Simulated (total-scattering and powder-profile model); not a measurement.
# When intensities mislead: texture in Ca₅Hg₃

Ca₅Hg₃ (space group C2/c, No. 15); a = 16.722 Å, b = 8.225 Å, c = 8.226 Å and β = 119.5° (computed by DFT). The lines were simulated for Cu Kα₁ and Kα₂ radiation, once for crystallites that point in all directions alike and once for a sample with a preferred orientation. Lines that stand closer than their width are drawn as one, and each pattern is scaled to its own strongest.

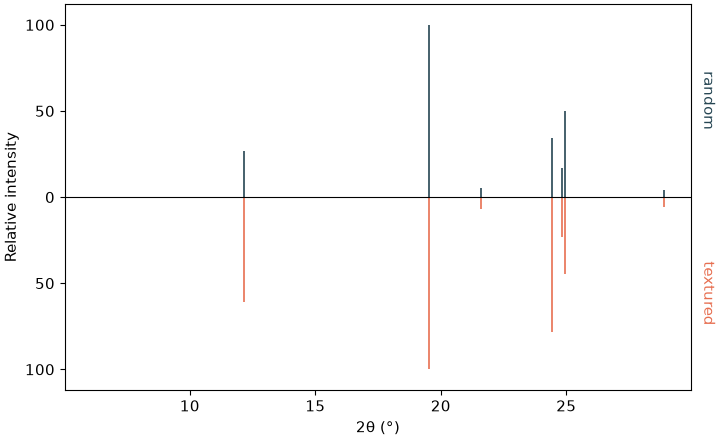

(400) at 24.4° changes most, from 35 % to 78 % of the strongest peak. The texture follows the March–Dollase function with parameter 1.5, over 1: crystallites lie mostly with (010) planes standing on the sample's surface, as needles do, and reflections of planes near to (010) lose. Positions don't change, so such a pattern still fits the lattice but not the intensities that the structure alone would give. The structure is taken as given: this run doesn't tell whether it is the form that the compound takes at room conditions.
